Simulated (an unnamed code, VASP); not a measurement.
# Cross-check of Cu3N between VASP and the unnamed code

Aim: how closely do two programs agree when they are given the same cell, functional and k mesh?

Calculated with the unnamed code; plane waves, with VASP 6.6.1 beside it; relaxation of cell and atoms at PBEsol.

### Step 1. The starting structure

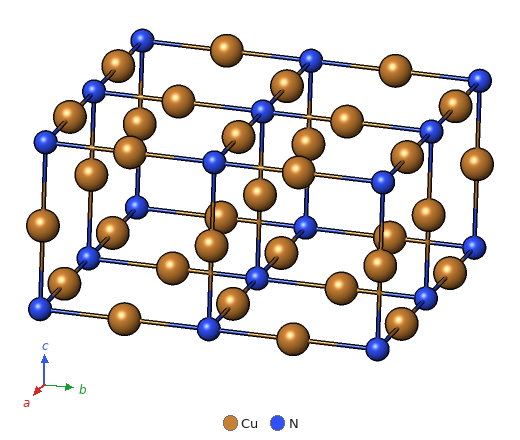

The starting structure, seen slightly off an axis (copper orange, nitrogen blue). 2×2×1 cells are drawn. Some periodic images of atoms are drawn too.

Coordinates:

```xyz
4
Lattice="3.7718 0.0000 0.0000 0.0000 3.7718 0.0000 0.0000 0.0000 3.7718" Properties=species:S:1:pos:R:3 pbc="T T T"
Cu    0.0000    0.0000    1.8859
Cu    0.0000    1.8859    0.0000
Cu    1.8859    0.0000    0.0000
N     0.0000    0.0000    0.0000
```

### Step 2. VASP: relaxation of cell and atoms, PBEsol

The relaxed volume is the usual yardstick between codes: its relative difference is about their pressure difference at one cell divided by the bulk modulus.

Lines of VASP's logs that name or quote its potential files are left out.

File INCAR:

```
SYSTEM = Cu3N
PREC = Accurate
ENCUT = 520
EDIFF = 1E-07
NELM = 100
ISMEAR = 0
SIGMA = 0.03
LREAL = .FALSE.
ALGO = Normal
GGA = PS
NBANDS = 25
LASPH = .TRUE.
LORBIT = 11
LWAVE = .FALSE.
LCHARG = .FALSE.
KPAR = 4
IBRION = 2
NSW = 50
ISIF = 3
EDIFFG = -0.005
```

File POSCAR:

```
Cu3N
1.0
    3.7717566830      0.0000000000      0.0000000000
    0.0000000000      3.7717566830      0.0000000000
    0.0000000000      0.0000000000      3.7717566830
Cu N
3 1
Direct
    0.0000000000      0.0000000000      0.5000000000
    0.0000000000      0.5000000000      0.0000000000
    0.5000000000      0.0000000000      0.0000000000
    0.0000000000      0.0000000000      0.0000000000
```

File KPOINTS:

```
Automatic mesh
0
Gamma
8 8 8
0 0 0
```

The projector-augmented-wave data sets are Cu and N (PBE family, release 64).

The run is started by

```console
mpirun -np 4 vasp_std
```

Numbers of over 12 decimals in the logs are rounded to 6 here.

What it wrote:

```text
[banner, memory and clock lines left out]
running    4 mpi-ranks, on    1 nodes
 distrk:  each k-point on    1 cores,    4 groups
 distr:  one band on    1 cores,    1 groups

 POSCAR found type information on POSCAR CuN
 POSCAR found :  2 types and       4 ions
|                                                                             |
|               ----> ADVICE to this user running VASP <----                  |
|                                                                             |
|     You enforced a specific xc type in the INCAR file but a different       |
|     [... a line on the potential file left out ...]
|     I HOPE YOU KNOW WHAT YOU ARE DOING!                                     |
|                                                                             |

 LDA part: xc-table for (Slater+PW92), standard interpolation
 POSCAR, INCAR and KPOINTS ok, starting setup
 FFT: planning ... GRIDC
 FFT: planning ... GRID_SOFT
 FFT: planning ... GRID
 WAVECAR not read
 entering main loop
       N       E                     dE             d eps       ncg     rms          rms(c)
DAV:   1     0.292986345375E+03    0.29299E+03   -0.17716E+04  1758   0.242E+03
DAV:   2     0.856936215688E+01   -0.28442E+03   -0.27446E+03  1752   0.390E+02
DAV:   3    -0.242583394787E+02   -0.32828E+02   -0.31751E+02  2419   0.162E+02
DAV:   4    -0.253864765775E+02   -0.11281E+01   -0.11202E+01  2533   0.326E+01
DAV:   5    -0.253955884856E+02   -0.91119E-02   -0.91090E-02  2477   0.304E+00    0.166E+01
DAV:   6    -0.231236779020E+02    0.22719E+01   -0.47058E+01  2268   0.155E+02    0.107E+01
DAV:   7    -0.204475264950E+02    0.26762E+01   -0.11342E+01  2119   0.846E+01    0.259E+00
DAV:   8    -0.204679025006E+02   -0.20376E-01   -0.79439E-01  2400   0.738E+00    0.146E+00
DAV:   9    -0.204380124724E+02    0.29890E-01   -0.39053E-02  2343   0.284E+00    0.334E-01
DAV:  10    -0.204368885732E+02    0.11239E-02   -0.12001E-02  2373   0.188E+00    0.136E-01
DAV:  11    -0.204365765163E+02    0.31206E-03   -0.18921E-03  2688   0.812E-01    0.514E-02
DAV:  12    -0.204365244829E+02    0.52033E-04   -0.25988E-04  2797   0.184E-01    0.162E-02
DAV:  13    -0.204365272504E+02   -0.27675E-05   -0.37731E-05  2249   0.523E-02    0.714E-03
DAV:  14    -0.204365269288E+02    0.32155E-06   -0.27092E-06  2259   0.173E-02    0.293E-03
DAV:  15    -0.204365267056E+02    0.22323E-06   -0.11742E-06  2616   0.198E-02    0.183E-03
DAV:  16    -0.204365267272E+02   -0.21611E-07   -0.54620E-08   978   0.337E-03
   1 F= -.20436527E+02 E0= -.20436479E+02  d E =-.204365E+02
 curvature:   0.00 expect dE= 0.000E+00 dE for cont linesearch  0.000E+00
 trial: gam= 0.00000 g(F)=  0.000E+00 g(S)=  0.995E-05 ort = 0.000E+00 (trialstep = 0.100E+01)
 search vector abs. value=  0.995E-05
 reached required accuracy - stopping structural energy minimisation
```

From OUTCAR (step 2):

```text
ion  position               nearest neighbor table
   1  0.000  0.000  0.500-   4 1.89   4 1.89   2 2.67   2 2.67   3 2.67   3 2.67   2 2.67   2 2.67
                             3 2.67   3 2.67
   2  0.000  0.500  0.000-   4 1.89   4 1.89   1 2.67   1 2.67   1 2.67   3 2.67   3 2.67   1 2.67
                             3 2.67   3 2.67
   3  0.500  0.000  0.000-   4 1.89   4 1.89   1 2.67   1 2.67   2 2.67   1 2.67   2 2.67   2 2.67
                             1 2.67   2 2.67
   4  0.000  0.000  0.000-   1 1.89   2 1.89   3 1.89   1 1.89   2 1.89   3 1.89

  LATTYP: Found a simple cubic cell.
 ALAT       =     3.7717566830

 Subroutine GETGRP returns: Found 48 space group operations
 (whereof 48 operations were pure point group operations)

The static configuration has the point symmetry O_h .

 Found     35 irreducible k-points:

   k-points           NKPTS =     35   k-points in BZ     NKDIM =     35   number of bands    NBANDS=     25

   dimension x,y,z NGX =    28 NGY =   28 NGZ =   28
   dimension x,y,z NGXF=    56 NGYF=   56 NGZF=   56

   ENCUT  =  520.0 eV  38.22 Ry    6.18 a.u.   7.01  7.01  7.01*2*pi/ulx,y,z

   NELECT =      38.0000    total number of electrons

 k-points in reciprocal lattice and weights: Automatic mesh
   0.00000000  0.00000000  0.00000000       0.002
   0.12500000  0.00000000  0.00000000       0.012
   0.25000000  0.00000000  0.00000000       0.012
   0.37500000  0.00000000  0.00000000       0.012
   0.50000000  0.00000000  0.00000000       0.006
   0.12500000  0.12500000  0.00000000       0.023
   0.25000000  0.12500000  0.00000000       0.047
   0.37500000  0.12500000  0.00000000       0.047
   0.50000000  0.12500000  0.00000000       0.023
[...]
0.50000000  0.50000000  0.37500000       0.012
   0.50000000  0.50000000  0.50000000       0.002

 average (electrostatic) potential at core
       1 -66.0196       2 -66.0196       3 -66.0196       4 -64.8291

 E-fermi :   5.1523

 k-point     1 :       0.0000    0.0000    0.0000
  band No.  band energies     occupation
    ...
     15       2.6705      2.00000
     16       3.2218      2.00000
     17       3.2218      2.00000
     18       3.2218      2.00000
     19       3.2656      2.00000
     20       6.2058      0.00000
     21      10.5058      0.00000
     22      10.5058      0.00000
     23      11.7392      0.00000
     24      11.7392      0.00000
    ...

 k-point     2 :       0.1250    0.0000    0.0000
  band No.  band energies     occupation
    ...
     15       2.6720      2.00000
     16       3.2219      2.00000
     17       3.2249      2.00000
     18       3.2674      2.00000
     19       3.2674      2.00000
     20       6.3819      0.00000
     21       9.7357      0.00000
     22      10.6016      0.00000
     23      11.8161      0.00000
     24      11.8161      0.00000
    ...

 k-point     3 :       0.2500    0.0000    0.0000
  band No.  band energies     occupation
    ...
     15       2.7913      2.00000
     16       3.1083      2.00000
     17       3.2221      2.00000
     18       3.4009      2.00000
     19       3.4009      2.00000
     20       6.7062      0.00000
     21       8.8724      0.00000
     22      10.9026      0.00000
     23      12.0150      0.00000
     24      12.0150      0.00000
    ...

  Total       -0.0165827     -0.0165827     -0.0165827      0.0000000      0.0000000      0.0000000
  in kB       -0.4951478     -0.4951478     -0.4951478      0.0000000      0.0000000      0.0000000
  external PRESSURE =      -0.4951478 kB  Pullay stress =       0.0000000 kB

  energy-cutoff  :      520.00
  volume of cell :       53.66
      direct lattice vectors                 reciprocal lattice vectors
     3.771756683  0.000000000  0.000000000     0.265128449  0.000000000  0.000000000
     0.000000000  3.771756683  0.000000000     0.000000000  0.265128449  0.000000000
     0.000000000  0.000000000  3.771756683     0.000000000  0.000000000  0.265128449

 POSITION                                       TOTAL-FORCE (eV/Angst)
 -----------------------------------------------------------------------------------
      0.00000      0.00000      1.88588         0.000000      0.000000      0.000000
      0.00000      1.88588      0.00000         0.000000      0.000000      0.000000
      1.88588      0.00000      0.00000         0.000000      0.000000      0.000000
      0.00000      0.00000      0.00000         0.000000      0.000000      0.000000
 -----------------------------------------------------------------------------------
    total drift:                                0.000000      0.000000     -0.000000

  FREE ENERGIE OF THE ION-ELECTRON SYSTEM (eV)
  ---------------------------------------------------
  free  energy   TOTEN  =       -20.4365267272 eV

  energy  without entropy=      -20.4364322564  energy(sigma->0) =      -20.43647949

 reached required accuracy - stopping structural energy minimisation

 total charge
# of ion       s       p       d       tot
------------------------------------------
    1        0.438   0.410   9.225  10.072
    2        0.438   0.410   9.225  10.072
    3        0.438   0.410   9.225  10.072
    4        1.196   2.532   0.000   3.728
--------------------------------------------------
tot          2.509   3.763  27.674  33.945

[... 3 further parts left out ...]
```

### Step 3. The unnamed code: relaxation of cell and atoms, PBEsol

The unnamed code runs on its default PAW (the set named soft_2) files.

The same cell, functional, mesh and smearing now go to the unnamed code, which takes its cutoff from its data sets.

File input.yaml:

```yaml
crystal:
  lattice:
    - [3.771756683, 0.0, 0.0]
    - [0.0, 3.771756683, 0.0]
    - [0.0, 0.0, 3.771756683]
  atoms:
    - { symbol: Cu, position: [0.0, 0.0, 0.5] }
    - { symbol: Cu, position: [0.0, 0.5, 0.0] }
    - { symbol: Cu, position: [0.5, 0.0, 0.0] }
    - { symbol: "N", position: [0.0, 0.0, 0.0] }
hamiltonian:
  xc: pbesol
  pseudopotentials: { kind: paw }
kpoints:
  mp_grid: { grid: [8, 8, 8] }
scf:
  occupations: { method: gaussian, width: 0.03 }
relax:
  f_tol: 0.01
  max_steps: 60
  cell: { stress_tol: 0.05 }
output:
  forces: true
  stress: true
```

The run is started by

```console
dft run input.yaml --threads 4 --pin off --max-ram 9216MiB --backend cpu --events-out ev --progress --plain --runs-dir out
```

What it wrote:

```text
Engine: dft, aarch64-unknown-linux-gnu
Pseudopotentials: kind: paw
Pseudopotential: Cu, paw, valence charge 19, recommended cutoff 420 eV (normal), Cu.paw
Pseudopotential: N, paw, valence charge 5, recommended cutoff 420 eV (normal), N.paw
Functional definition: PBEsol
  exchange = pbesol_x
  correlation = pbesol_c
Crystal: 4 atoms, lattice volume = 53.658 Å³
Basis set: ecut = 420 eV, 1021 PW (Γ), exchange–correlation on 54×54×54 points (8 copies of the dense FFT grid, shifted against one another)
Bands: 38, of which v1, the nominal top of the filled ones, is band 31 counted from 1 (30 counted from 0)
Symmetry: 48 space group operations
Space group: Pm-3m (ITA 221), of the structure as read, at distance tolerance 3.8e-5 Å
k-points: 35 of 512
Non-local potential: Cu, projectors of the file, l = 0: 3, l = 1: 2, l = 2: 3, l = 3: 1
Non-local potential: N, projectors of the file, l = 0: 2, l = 1: 2, l = 2: 1
PAW form: soft (Blöchl's): semilocal exchange-correlation on the pseudo side does not see the compensation charge
PAW frozen core: Cu, regenerated for the run's functional, and the local potential with it (the file was generated under x = pbe(κ = 0.804, μ = 0.219515), c = pbe(β = 0.066725))
PAW frozen core: N, regenerated for the run's functional, and the local potential with it (the file was generated under x = pbe(κ = 0.804, μ = 0.219515), c = pbe(β = 0.066725))
PAW one-centre angular grid: Cu, 590 points (default); XC on 64 Gauss nodes
PAW one-centre angular grid: N, 110 points (default); XC on 64 Gauss nodes
Initial density: superposition of atomic densities (neutral atoms: chi_scale 0, normalization atom), corrected by the library's trained network
Initial wavefunctions: pseudopotential atomic-orbital guess
Functional: x = pbesol(κ = 0.804, μ = 0.123457), c = pbesol(β = 0.046)
SCF iter   1: F=—  HF=-20143.685990 eV  |F-HF|=—  |Δ(HF+E_count)|=         —  Δρ=1.38e-2  dr2=7.08e-2  ethr=1.77e-3  ⟨swp⟩=6.0  Hψ=4701  notcnv=0  defer=2
preconditioner: auto → Resta (q_TF=auto, 2.795 Å⁻¹)  ε∞=11.1  [insulator: Δε(μ)=0.059 eV  Ē_g=9.823 eV  σ=0.030 eV  W_gap=0.83  n_scr=18 (ndim 8)  ℏωp=31.2 eV  f_vac=0.114  D(μ)=0.48/eV (n_scr^D=0)  ε∞_Penn≈11.1]
SCF iter   2: F=—  HF=-20143.676572 eV  |F-HF|=—  |Δ(HF+E_count)|=   9.42e-3  Δρ=8.51e-3  dr2=2.24e-2  ethr=1.14e-4  ⟨swp⟩=2.5  Hψ=2442  notcnv=0  defer=70
SCF iter   3: F=—  HF=-20143.669432 eV  |F-HF|=—  |Δ(HF+E_count)|=   7.14e-3  Δρ=2.30e-3  dr2=2.18e-3  ethr=3.61e-5  ⟨swp⟩=2.3  Hψ=2104  notcnv=0  defer=70
SCF iter   4: F=—  HF=-20143.669103 eV  |F-HF|=—  |Δ(HF+E_count)|=   3.30e-4  Δρ=6.66e-4  dr2=2.29e-4  ethr=3.52e-6  ⟨swp⟩=2.3  Hψ=1825  notcnv=0  defer=70
SCF iter   5: F=—  HF=-20143.669082 eV  |F-HF|=—  |Δ(HF+E_count)|=   2.09e-5  Δρ=2.06e-4  dr2=1.98e-5  ethr=3.70e-7  ⟨swp⟩=2.0  Hψ=1598  notcnv=0  defer=70
SCF iter   6: F=—  HF=-20143.669094 eV  |F-HF|=—  |Δ(HF+E_count)|=   1.27e-5  Δρ=5.21e-5  dr2=1.73e-6  ethr=3.19e-8  ⟨swp⟩=2.0  Hψ=1853  notcnv=0  defer=70
SCF iter   7: F=—  HF=-20143.669094 eV  |F-HF|=—  |Δ(HF+E_count)|=   2.20e-7  Δρ=3.05e-5  dr2=4.86e-7  ethr=2.80e-9  ⟨swp⟩=2.0  Hψ=1344  notcnv=0  defer=70
SCF iter   8: F=-20143.669094 eV  HF=-20143.669094 eV  |F-HF|=1.31e-8  |Δ(HF+E_count)|=   2.56e-8  Δρ=5.12e-6  dr2=1.46e-8  ethr=1.61e-10  ⟨swp⟩=3.0  Hψ=4979  notcnv=0
SCF 1 converged in 8 iterations: F = -20143.669094 eV  dr2 = 1.46e-8
  greatest PAW one-centre occupation: 1.000 electrons in one spin orbital (limit 2), on the Cu atom at site 2 (counted from 0), in its partial waves of l = 0
relax step   1: F+E_penalty+E_count = -20143.66909406 eV  Δ(F+E_penalty+E_count) = +0.000e0 eV  max|allowed force component| = 1.930e-28 eV/Å  Δτ_max = 0.0000 Å  P = -0.631 GPa  Ω = 53.658 Å³  (8 SCF iters, dr2 threshold 1.00e-7 eV, accepted)
[...]
relax step   2: F+E_penalty+E_count = -20143.66960130 eV  Δ(F+E_penalty+E_count) = -5.072e-4 eV  max|allowed force component| = 1.367e-29 eV/Å  Δτ_max = 0.0000 Å  P = -0.364 GPa  Ω = 53.549 Å³  energy of the carried Pulay correction = +1.708e-4 eV  (5 SCF iters, dr2 threshold 4.00e-7 eV, accepted)
[...]
relax step   3: F+E_penalty+E_count = -20143.67000085 eV  Δ(F+E_penalty+E_count) = -3.995e-4 eV  max|allowed force component| = 2.691e-29 eV/Å  Δτ_max = 0.0000 Å  P = -0.001 GPa  Ω = 53.403 Å³  energy of the carried Pulay correction = +4.025e-4 eV  (6 SCF iters, dr2 threshold 3.31e-7 eV, accepted)
[...]
relax step   4: F+E_penalty+E_count = -20143.66961205 eV  Δ(F+E_penalty+E_count) = +3.888e-4 eV  max|allowed force component| = 6.294e-29 eV/Å  Δτ_max = 0.0000 Å  P = -0.008 GPa  Ω = 53.403 Å³  stress off target by 8.33e-3 GPa  SCF on the basis re-selected at this cell (its energy is not comparable with the rows above)  (8 SCF iters)
basis re-selected at this cell: Δ(F+E_penalty+E_count) = +3.888e-4 eV, ΔP = -0.007 GPa vs the last step (what re-selecting the basis moved, of the pressure what is left beyond the Pulay correction that the steps carried, after the strain that the cell walked since its last selection, with what the two solves' SCF thresholds leave and, on support functions, any second-order correction that the steps lacked; it is no m [...]
SCF converged after 8 iterations
Free energy (F): -20143.669612 eV
Harris-Foulkes:  -20143.669612 eV  (|F-HF|=3.64e-12)
Internal energy: -20143.669428 eV  (E = F + TS)
E sigma→0 (E₀):  -20143.669520 eV
Entropy (-TS):   -0.000184 eV (-0.046 meV/atom)
Fermi energy:    11.690529 eV
--- Per-component energies (eV) ---
  E_band       = -1364.808238
  E_kinetic    = 1029.387790
  E_local      = -15263.201827  (includes V_loc(G=0)·N_el)
  E_nonlocal   = 1230.905533
  E_hartree    = 6717.946933
  E_xc         = -323.594383
  E_vxc        = -418.241805  (∫ρ·V_xc dr)
  E_paw        = -5008.368171  (= ΣΔE_a)
  E_vpaw       = -1379.552378  (= ΣTr[D̂ρ^β])
  E_aug_tail   = 0.000598  (compensation charges beyond the density's cutoff)
  E_ewald      = -8527.392605
  E_core_change = 0.646705  (= ΣΔE_core)
  E_smearing   = -0.000184  (= −TS)
  E_closure    = -0.000000  (closes the sum)
  Σ components = -20143.669612   (vs F -20143.669612, Δ=0.00e0)
--- Forces (eV/Å), atoms counted from 1 ---
  atom   1  Cu     0.00000000     0.00000000     0.00000000
  atom   2  Cu     0.00000000     0.00000000    -0.00000000
  atom   3  Cu     0.00000000     0.00000000     0.00000000
  atom   4  N      0.00000000    -0.00000000     0.00000000
  max |Σ_I F_I| component: 8.48e-29 eV/Å
--- Stress (GPa, compression-positive) ---
       -0.008328       0.000000       0.000000
        0.000000      -0.008328       0.000000
        0.000000      -0.000000      -0.008328
  P = ⅓ Tr σ = -0.0083 GPa (-0.083 kbar)
--- Relaxed structure (3 steps of the walk, 3 accepted, 1 SCFs on fresh bases) ---
  F+E_penalty+E_count = -20143.66961205 eV   max|allowed force component| = 6.294e-29 eV/Å   (the final SCF, on the basis selected at the relaxed cell)
  cell:  # Å, volume = 53.4029 Å³
    - [3.765779, 0, 0]
    - [0, 3.765779, 0]
    - [0, 0, 3.765779]
  atoms:
    - { symbol: Cu, position: [0, 0, 0.500000] }
    - { symbol: Cu, position: [0, 0.500000, 0] }
    - { symbol: Cu, position: [0.500000, 0, 0] }
    - { symbol: N, position: [0, 0, 0] }
```

The job ended after 3.8 s (4 threads of Arm Neoverse V2, shared host; peak memory 0.33 GiB).

### Step 4. Differences

Known differences besides the PAW data sets themselves: both relaxations stop at a tolerance, which leaves soft axes loose, and VASP keeps its plane-wave basis; the data sets hold 62 valence electrons in the unnamed code (default PAW (the set named soft_2) files) and 38 in VASP; the cutoff is 420 eV in the unnamed code and 520 eV in VASP; the unnamed code makes its cores anew for this functional, VASP keeps those of its PBE data sets; the unnamed code adds a Pulay correction to the stress that steers its cell, VASP none. Total energies have different zeros and are not compared.

Both answers:

```
                                         quantity  unnamed  VASP  difference
                                      volume (Å³)   53.40  53.66     -0.47 %
edge a after relaxation, in the typed setting (Å)   3.766  3.772     -0.16 %
```

The walks stopped with -0.01 GPa left in the unnamed code and -0.05 GPa in VASP; each walk ends within a tolerance, so the volume difference is uncertain by about these residues over the bulk modulus, most in soft cells.

### Step 5. Outcome

| Item | Value |
| --- | --- |
| difference in volume (relaxation of cell and atoms, PBEsol) | -0.47 % |

In words: The difference in volume is -0.47 % (relaxation of cell and atoms, PBEsol), within the 1.2 % picked in this series as the mark of a large difference, as far as the stopping tolerances let one tell. Differences of this kind measure data sets and numerical settings, not the functional's error against experiment.

[Lines on the potential files, build, host, timing and source positions are cut from VASP's logs without a mark.]

[Logs are printed without paths, hosts, clocks, repeated set-up lines and the standing remarks that a program may print on its own settings, such as how far it seeks lower states.]

[Hosts, paths, dates, database ids (printed as entryN), source tags and the programs' standing remarks are cut or masked in the printed files.]
